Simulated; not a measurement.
# Geometry relaxation of Al$_{7}$CrIn$_{8}$Sb$_{16}$ (charge +1) (part 1 of 3)

The run: geometry relaxation of Al$_{7}$CrIn$_{8}$Sb$_{16}$ (defect cell, 32 atoms in the cell, total charge +1). Method and program: DFT PBE, scalar-relativistic, plane waves, PAW, spin-polarised.

The structure derives from a Materials Project entry. It belongs to a series of runs on one base structure; here: Cr on a Al site (a), charge +1, atoms relaxed at the host's cell, started again with a moment of 4 μB. Figures and captions count atoms from 1; the log counts them from 0 in places.

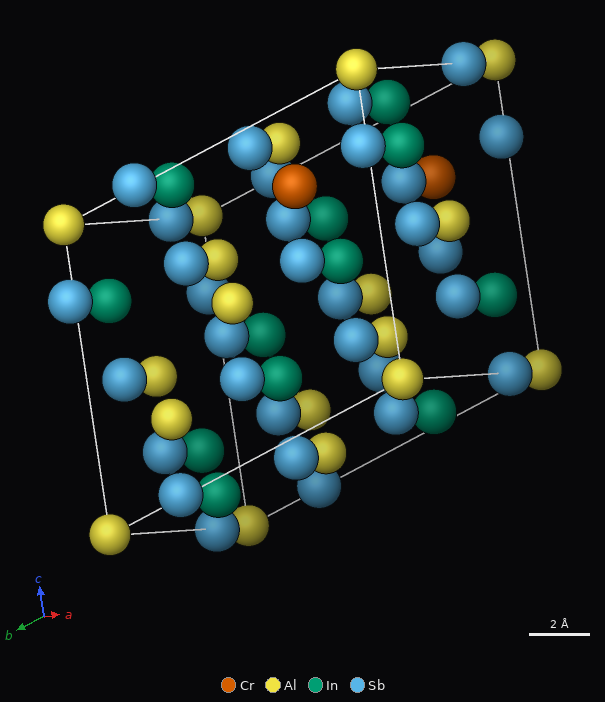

Figure 1. The starting structure (spheres-only view of the cell of the calculation, seen at an oblique angle). An atom can appear more than once, as a periodic image.

Input:
```yaml
crystal:
  lattice:
    - [-9.076637343, 0.0, 6.4307108725]
    - [0.0, 9.076637343, -6.4307108725]
    - [0.0, -9.076637343, -6.4307108725]
  atoms:
    - { symbol: Cr, position: [0.0, 0.25, 0.75], spin: 4.0 }
    - { symbol: Al, position: [0.0, -0.0002838485, 1.0023962865] }
    - { symbol: Al, position: [0.0, 0.5023962865, 0.4997161515] }
    - { symbol: Al, position: [0.0, 0.75, 0.25] }
    - { symbol: Al, position: [0.502680135, 0.5002838485, 0.0002838485] }
    - { symbol: Al, position: [0.5, 0.75, 0.75] }
    - { symbol: Al, position: [0.5, 0.25, 0.25] }
    - { symbol: Al, position: [0.497319865, -0.0023962865, 0.4976037135] }
    - { symbol: In, position: [0.2486170915, 0.7479108724, -0.0022942204] }
    - { symbol: In, position: [0.2486170915, 0.4977057796, 0.2479108724] }
    - { symbol: In, position: [0.2502050928, 0.0022942204, 0.7509113119] }
    - { symbol: In, position: [0.2502050928, 0.2509113119, 0.5022942204] }
    - { symbol: In, position: [0.7497949072, 0.0007062191, 0.2520891276] }
    - { symbol: In, position: [0.7513829085, 0.2490886881, -0.0007062191] }
    - { symbol: In, position: [0.7497949072, 0.7520891276, 0.5007062191] }
    - { symbol: In, position: [0.7513829085, 0.4992937809, 0.7490886881] }
    - { symbol: Sb, position: [0.0, 0.7575800659, 0.008634456] }
    - { symbol: Sb, position: [0.0, 0.508634456, 0.2575800659] }
    - { symbol: Sb, position: [0.0, 0.0158726148, 0.7626768128] }
    - { symbol: Sb, position: [0.0, 0.2626768128, 0.5158726148] }
    - { symbol: Sb, position: [0.4988214405, 0.0078822255, 0.2581545859] }
    - { symbol: Sb, position: [0.5011785595, 0.2593331454, 0.0090607851] }
    - { symbol: Sb, position: [0.4988214405, 0.7581545859, 0.5078822255] }
    - { symbol: Sb, position: [0.5011785595, 0.5090607851, 0.7593331454] }
    - { symbol: Sb, position: [0.2497276397, 0.7418454141, 0.7406668546] }
    - { symbol: Sb, position: [0.2468041981, 0.4841273852, 0.9841273852] }
    - { symbol: Sb, position: [0.2489456099, 0.991365544, 0.491365544] }
    - { symbol: Sb, position: [0.2497276397, 0.2406668546, 0.2418454141] }
    - { symbol: Sb, position: [0.7502723603, 0.9909392149, 0.9921177745] }
    - { symbol: Sb, position: [0.7531958019, 0.2373231872, 0.7373231872] }
    - { symbol: Sb, position: [0.7510543901, 0.7424199341, 0.2424199341] }
    - { symbol: Sb, position: [0.7502723603, 0.4921177745, 0.4909392149] }
  host:
    lattice:
      - [4.5383186715, 0.0, 0.0]
      - [0.0, 4.5383186715, 0.0]
      - [0.0, 0.0, 6.4307108725]
    atoms:
      - { symbol: Al, position: [0.0, 0.0, 0.0] }
      - { symbol: In, position: [0.5, 0.5, 0.5] }
      - { symbol: Sb, position: [0.0, 0.5, 0.2323865338] }
      - { symbol: Sb, position: [0.5, 0.0, 0.7676134662] }
total_charge: 1
basis:
  ecutwfc: 420
  xc_grid: 2
kpoints:
  mp_grid: { grid: [2, 2, 2], shift: [0.5, 0.5, 0.5] }
hamiltonian:
  xc: pbe
scf:
  occupations: { method: gaussian, width: 0.02 }
output:
  forces: true
  stress: false
  eigenvalues: true
  populations: true
  charged_corrections:
    defect_position: [0.0, 0.25, 0.75]
    epsilon: [[18.0148, 0.0, 0.0], [0.0, 18.0148, 0.0], [0.0, 0.0, 16.9512]]
  write_density: true
  write_potential: true
  elf: true
  volumetric_format: npy
magnetization:
  spin_polarized: true
relax:
  adjacent_minimum: "off"
  f_tol: 0.025
  max_steps: 45
```

Run on 4 threads of Oxide Virtual Turin-like (Zen 5), 32 GiB of memory available, shared host.

Run as:
```bash
dft run input.yaml --threads 4 --pin off --max-ram 10240MiB --backend cpu --events-out ev --progress --plain --runs-dir out
```

Output:
```
Engine: dft, x86_64-unknown-linux-gnu
Pseudopotentials: kind: paw
Pseudopotential: Cr, paw, valence charge 14, recommended cutoff 420 eV (normal), Cr.paw
Pseudopotential: Al, paw, valence charge 3, recommended cutoff 420 eV (normal), Al.paw
Pseudopotential: In, paw, valence charge 13, recommended cutoff 420 eV (normal), In.paw
Pseudopotential: Sb, paw, valence charge 15, recommended cutoff 420 eV (normal), Sb.paw
Functional definition: PBE
  parameter kappa = 0.804
  parameter beta = 0.06672455060314922
  exchange = pbe_x(kappa = kappa, mu = beta*pi^2/3)
  correlation = pbe_c(beta = beta)
Crystal: 32 atoms, lattice volume = 1059.593 Å³
Basis set: ecut = 420 eV, 20833 PW (Γ), exchange–correlation on 150×150×150 points (8 copies of the dense FFT grid, shifted against one another)
Bands: 230, of which v1, the nominal top of the filled ones, is band 189 counted from 1 (188 counted from 0)
Symmetry: 8 space group operations
Space group: I-42m (ITA 121), of the structure as read, at distance tolerance 1.0e-4 Å
Magnetic group: BNS 121.327 (UNI 987), of the structure as read, at distance tolerance 1.0e-4 Å
k-points: 3 of 8 (time reversal used)
Non-local potential: Cr, projectors of the file, l = 0: 3, l = 1: 2, l = 2: 3, l = 3: 1
Non-local potential: Al, projectors of the file, l = 0: 2, l = 1: 2, l = 2: 1
Non-local potential: In, projectors of the file, l = 0: 2, l = 1: 2, l = 2: 2, l = 3: 2
Non-local potential: Sb, projectors of the file, l = 0: 2, l = 1: 2, l = 2: 2, l = 3: 2
PAW form: soft (Blöchl's): semilocal exchange-correlation on the pseudo side does not see the compensation charge
PAW one-centre angular grid: Cr, 590 points (default); XC on 64 Gauss nodes
PAW one-centre angular grid: Al, 110 points (default); XC on 64 Gauss nodes
PAW one-centre angular grid: In, 590 points (default); XC on 64 Gauss nodes
PAW one-centre angular grid: Sb, 590 points (default); XC on 64 Gauss nodes
Initial density: superposition of atomic densities (chi_scale 0.1, normalization cell)
Starting moments: Σ|m| = 4 μB on 1 of 32 sites
Initial wavefunctions: pseudopotential atomic-orbital guess
Functional: x = pbe(κ = 0.804, μ = 0.2195149727645171), c = pbe(β = 0.06672455060314922)
iter 1 solved again at ethr=2.80e-3 eV; its pass at ethr=3.10e-3 eV (dr2=1.06e1 eV) is discarded
SCF iter   1: F=—  HF=-155685.015452 eV  |F-HF|=—  |Δ(HF+E_count)|=         —  Δρ=1.64e-2 (↑1.64e-2 ↓1.33e-2)  dr2=1.06e1  dr2_m=2.59e-1  M=2.000 μB ∫|m|=4.665 μB  β_m=0.30  ethr=2.80e-3  ⟨swp⟩=2.0  Hψ=6727  notcnv=0
Mixer restart at iter 1: flushing history
preconditioner: auto → Resta (q_TF=auto, 2.298 Å⁻¹)  ε∞=3.3  [insulator: Δε(μ)=0.131 eV  Ē_g=10.825 eV  σ=0.020 eV  W_gap=1.00  n_scr=224 (ndim 8)  ℏωp=16.5 eV  f_vac=0.002  D(μ)=0.00/eV (n_scr^D=0)  ε∞_Penn≈3.3]
spin=Collinear: Resta preconditioning applied to the charge; magnetization (m = ρ↑ − ρ↓) channel mixes plain (no charge-response kernel on spin).
SCF iter   2: F=—  HF=-155684.278012 eV  |F-HF|=—  |Δ(HF+E_count)|=   7.37e-1  Δρ=9.77e-3 (↑9.20e-3 ↓9.77e-3)  dr2=4.33e0  dr2_m=5.28e-2  M=2.000 μB ∫|m|=4.788 μB  β_m=0.49  ethr=2.80e-3  ⟨swp⟩=2.7  Hψ=3112  notcnv=0  defer=9
SCF iter   3: F=—  HF=-155683.703916 eV  |F-HF|=—  |Δ(HF+E_count)|=   5.74e-1  Δρ=7.29e-3 (↑7.29e-3 ↓4.19e-3)  dr2=1.50e0  dr2_m=6.75e-2  M=2.000 μB ∫|m|=4.547 μB  β_m=0.48  ethr=1.15e-3  ⟨swp⟩=3.0  Hψ=2812  notcnv=0  defer=137
SCF iter   4: F=—  HF=-155683.640802 eV  |F-HF|=—  |Δ(HF+E_count)|=   6.31e-2  Δρ=1.31e-3 (↑1.03e-3 ↓1.31e-3)  dr2=8.03e-2  dr2_m=2.41e-3  M=2.000 μB ∫|m|=4.573 μB  β_m=0.62  ethr=3.97e-4  ⟨swp⟩=3.0  Hψ=2646  notcnv=0  defer=211
SCF iter   5: F=—  HF=-155683.671752 eV  |F-HF|=—  |Δ(HF+E_count)|=         —  Δρ=1.14e-3 (↑1.14e-3 ↓8.25e-4)  dr2=1.05e-2  dr2_m=8.04e-3  M=2.000 μB ∫|m|=4.395 μB  β_m=0.62  ethr=2.13e-5  ⟨swp⟩=2.3  Hψ=1802  notcnv=0  defer=211
SCF iter   6: F=—  HF=-155683.680224 eV  |F-HF|=—  |Δ(HF+E_count)|=   8.47e-3  Δρ=6.41e-4 (↑6.41e-4 ↓3.79e-4)  dr2=3.91e-3  dr2_m=2.10e-3  M=2.000 μB ∫|m|=4.367 μB  β_m=0.81  ethr=2.79e-6  ⟨swp⟩=2.0  Hψ=1670  notcnv=0  defer=211
SCF iter   7: F=—  HF=-155683.684983 eV  |F-HF|=—  |Δ(HF+E_count)|=   4.76e-3  Δρ=6.53e-5 (↑6.53e-5 ↓4.71e-5)  dr2=1.49e-4  dr2_m=6.55e-6  M=2.000 μB ∫|m|=4.342 μB  β_m=0.89  ethr=1.04e-6  ⟨swp⟩=2.0  Hψ=2540  notcnv=0  defer=211
SCF iter   8: F=—  HF=-155683.685289 eV  |F-HF|=—  |Δ(HF+E_count)|=   3.06e-4  Δρ=3.72e-5 (↑3.72e-5 ↓1.58e-5)  dr2=3.25e-5  dr2_m=2.34e-6  M=2.000 μB ∫|m|=4.341 μB  β_m=0.92  ethr=3.95e-8  ⟨swp⟩=2.0  Hψ=2549  notcnv=0  defer=211
SCF iter   9: F=—  HF=-155683.685323 eV  |F-HF|=—  |Δ(HF+E_count)|=   3.39e-5  Δρ=5.33e-6 (↑5.33e-6 ↓5.20e-6)  dr2=2.50e-6  dr2_m=5.01e-9  M=2.000 μB ∫|m|=4.339 μB  β_m=0.88  ethr=8.60e-9  ⟨swp⟩=2.0  Hψ=2514  notcnv=0  defer=211
SCF iter  10: F=-155683.685323 eV  HF=-155683.685326 eV  |F-HF|=2.28e-6  |Δ(HF+E_count)|=   3.05e-6  Δρ=6.40e-6 (↑6.40e-6 ↓3.30e-6)  dr2=2.57e-6  dr2_m=2.73e-8  M=2.000 μB ∫|m|=4.338 μB  ethr=6.61e-10  ⟨swp⟩=15.2  Hψ=12295  notcnv=0
SCF 1 converged in 10 iterations: F = -155683.685323 eV  dr2 = 2.57e-6
  greatest PAW one-centre occupation: 1.000 electrons in one spin orbital (limit 2), on the Cr atom at site 0 (counted from 0), in its partial waves of l = 0
relax step   1: F+E_penalty+E_count = -155683.68532340 eV  Δ(F+E_penalty+E_count) = +0.000e0 eV  max|allowed force component| = 1.216e-2 eV/Å  Δτ_max = 0.0000 Å  (10 SCF iters, dr2 threshold 1.56e-5 eV, accepted)
Initial density: handed on by an earlier stage of this run
Starting moments: Σ|m| = 4 μB on 1 of 32 sites; this step starts from the density that it was given
Initial wavefunctions: those handed on with the density
iter 1 solved again at ethr=9.96e-11 eV; its pass at ethr=3.10e-3 eV (dr2=3.77e-7 eV) is discarded
SCF iter   1: F=—  HF=-155683.685325 eV  |F-HF|=—  |Δ(HF+E_count)|=         —  Δρ=1.64e-6 (↑1.64e-6 ↓1.40e-6)  dr2=3.77e-7  dr2_m=1.34e-9  M=2.000 μB ∫|m|=4.339 μB  β_m=0.65  ethr=9.96e-11  ⟨swp⟩=1.0  Hψ=3228  notcnv=0
preconditioner: auto → Resta (q_TF=auto, 2.298 Å⁻¹)  ε∞=3.3  [insulator: Δε(μ)=0.141 eV  Ē_g=10.907 eV  σ=0.020 eV  W_gap=1.00  n_scr=224 (ndim 8)  ℏωp=16.5 eV  f_vac=0.063  D(μ)=0.00/eV (n_scr^D=0)  ε∞_Penn≈3.3]
spin=Collinear: Resta preconditioning applied to the charge; magnetization (m = ρ↑ − ρ↓) channel mixes plain (no charge-response kernel on spin).
SCF iter   2: F=—  HF=-155683.685326 eV  |F-HF|=—  |Δ(HF+E_count)|=   1.34e-7  Δρ=1.22e-6 (↑1.22e-6 ↓6.89e-7)  dr2=4.57e-8  dr2_m=3.59e-9  M=2.000 μB ∫|m|=4.339 μB  β_m=0.46  ethr=9.96e-11  ⟨swp⟩=2.0  Hψ=2508  notcnv=0
SCF iter   3: F=-155683.685326 eV  HF=-155683.685326 eV  |F-HF|=1.94e-8  |Δ(HF+E_count)|=   2.72e-8  Δρ=1.03e-6 (↑1.03e-6 ↓7.81e-7)  dr2=7.73e-8  dr2_m=2.82e-10  M=2.000 μB ∫|m|=4.339 μB  ethr=1.21e-11  ⟨swp⟩=5.5  Hψ=7173  notcnv=0
SCF 2 converged in 3 iterations: F = -155683.685326 eV  dr2 = 7.73e-8
relax step   2: F+E_penalty+E_count = -155683.68532562 eV  Δ(F+E_penalty+E_count) = -2.226e-6 eV  max|allowed force component| = 1.223e-2 eV/Å  Δτ_max = 0.0000 Å  (3 SCF iters, accepted)
```

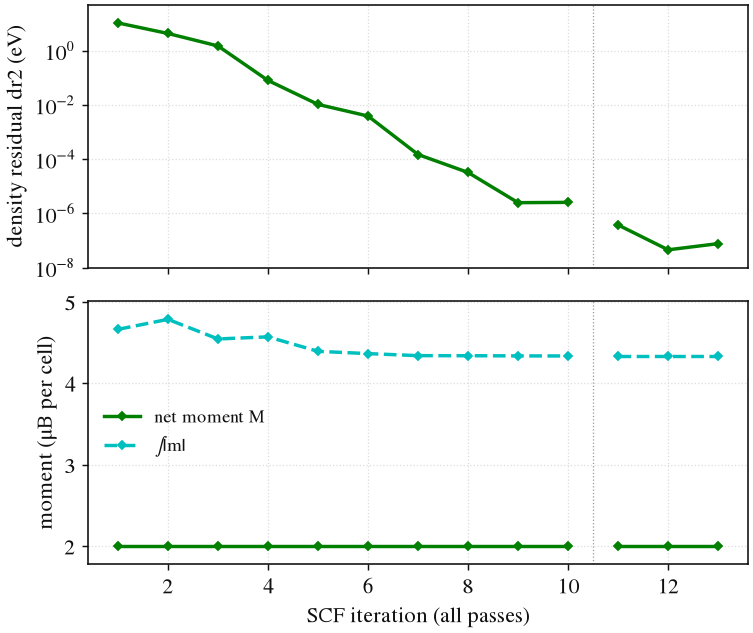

Figure 2. Convergence of the self-consistent field: density residual dr2 and magnetic moment against the SCF iteration. The dotted lines part the SCF passes of the relaxation: geometry steps, rejected trials and re-solves on a re-selected basis. The passes take 10 and 3 iterations. The net moment stays at 2.0 μB per cell.

```
SCF converged after 3 iterations
Magnetization: 2.0000 μB (190.0000 up, 188.0000 down)
Absolute magnetization: 4.3459 μB (∫|ρ↑−ρ↓|, with the PAW one-centre terms)
Spin contamination: 0.7383 ħ² per cell (⟨S²⟩ above its minimum at these occupations)
Per-site moments (μB) at R_I (Å): [(2.8064541341395555, 1.0949757015116812), (-0.0013276804327718346, 1.117448051718775), (-0.0013276804327716802, 1.1174480517187744), (-0.00654596600907651, 1.1195385718067237), (-0.0013276804327718562, 1.1174480517187744), (-0.0038976267787806584, 1.1222232887138766), (-0.00389762677878081, 1.1222232887138766), (-0.0013276804327717452, 1.1174480517187744), (-0.0027994735340938015, 1.172274613852648), (-0.0027994735340941103, 1.1722746138526483), (-0.0027994735340938523, 1.172274613852648), (-0.002799473534093837, 1.172274613852648), (-0.002799473534093907, 1.172274613852648), (-0.0027994735340942877, 1.1722746138526492), (-0.002799473534093977, 1.172274613852648), (-0.002799473534093755, 1.1722746138526483), (-0.011259359524683307, 1.119538571806725), (-0.011259359524683512, 1.1195385718067237), (-0.08022497834862484, 1.094975701511683), (-0.08022497834862412, 1.0949757015116812), (-0.012917098061754494, 1.1174480517187753), (-0.012917098061754652, 1.117448051718775), (-0.012917098061754517, 1.1174480517187744), (-0.012917098061755339, 1.1174480517187744), (-0.01291709806175451, 1.1174480517187744), (-0.08022497834862467, 1.094975701511682), (-0.011259359524683028, 1.1195385718067243), (-0.012917098061754347, 1.1174480517187753), (-0.012917098061754437, 1.117448051718775), (-0.08022497834862448, 1.0949757015116817), (-0.011259359524683312, 1.119538571806724), (-0.012917098061754806, 1.1174480517187744)]
Free energy (F): -155683.685326 eV
Harris-Foulkes:  -155683.685326 eV  (|F-HF|=1.94e-8)
Internal energy: -155683.685326 eV  (E = F + TS)
E sigma→0 (E₀):  -155683.685326 eV
Entropy (-TS):   -0.000000 eV (-0.000 meV/atom)
Fermi energy:    6.084480 eV
--- Per-component energies (eV) ---
  E_band       = -4241.094862
  E_kinetic    = 5730.600155
  E_local      = -45187.709386  (includes V_loc(G=0)·N_el)
  E_nonlocal   = 8899.817872
  E_hartree    = 19822.344329
  E_xc         = -4329.480129
  E_vxc        = -2681.574793  (∫ρ·V_xc dr)
  E_paw        = -110934.858492  (= ΣΔE_a)
  E_vpaw       = -10646.930456  (= ΣTr[D̂ρ^β])
  E_aug_tail   = 0.000541  (compensation charges beyond the density's cutoff)
  E_ewald      = -29684.400215
  E_smearing   = -0.000000  (= −TS)
  E_closure    = -0.000000  (closes the sum)
  E_deformation_potential = 11.826671  (in the stress; not in F)
  Σ components = -155683.685326   (vs F -155683.685326, Δ=0.00e0)
--- Forces (eV/Å), atoms counted from 1 ---
  atom   1  Cr     0.00000000     0.00000000     0.00000000
  atom   2  Al     0.00000000    -0.00306137    -0.00837269
  atom   3  Al     0.00000000     0.00306137    -0.00837269
  atom   4  Al     0.00000000     0.00000000     0.00000000
  atom   5  Al    -0.00306137     0.00000000     0.00837269
  atom   6  Al     0.00000000    -0.00000000    -0.00000000
  atom   7  Al     0.00000000     0.00000000     0.00000000
  atom   8  Al     0.00306137     0.00000000     0.00837269
  atom   9  In     0.00201194     0.00574191    -0.00637626
  atom  10  In     0.00201194    -0.00574191    -0.00637626
  atom  11  In    -0.00574191     0.00201194     0.00637626
  atom  12  In    -0.00574191    -0.00201194     0.00637626
  atom  13  In     0.00574191    -0.00201194     0.00637626
  atom  14  In    -0.00201194    -0.00574191    -0.00637626
  atom  15  In     0.00574191     0.00201194     0.00637626
  atom  16  In    -0.00201194     0.00574191    -0.00637626
  atom  17  Sb     0.00000000    -0.00430379     0.01222772
  atom  18  Sb     0.00000000     0.00430379     0.01222772
  atom  19  Sb     0.00000000    -0.00398677    -0.00117481
  atom  20  Sb     0.00000000     0.00398677    -0.00117481
  atom  21  Sb    -0.00563786     0.00018173    -0.00137059
  atom  22  Sb     0.00563786    -0.00018173    -0.00137059
  atom  23  Sb    -0.00563786    -0.00018173    -0.00137059
  atom  24  Sb     0.00563786     0.00018173    -0.00137059
  atom  25  Sb    -0.00018173    -0.00563786     0.00137059
  atom  26  Sb    -0.00398677     0.00000000     0.00117481
  atom  27  Sb     0.00430379     0.00000000    -0.01222772
  atom  28  Sb    -0.00018173     0.00563786     0.00137059
  atom  29  Sb     0.00018173     0.00563786     0.00137059
  atom  30  Sb     0.00398677     0.00000000     0.00117481
  atom  31  Sb    -0.00430379     0.00000000    -0.01222772
  atom  32  Sb     0.00018173    -0.00563786     0.00137059
  max |Σ_I F_I| component: 5.20e-18 eV/Å
```

Cost: the PBE relaxation behind this (32 atoms in its input) took 91 s of wall time on 4 threads of virtual AMD Turin (Zen 5). The machine was shared with other jobs. The program was a development build.
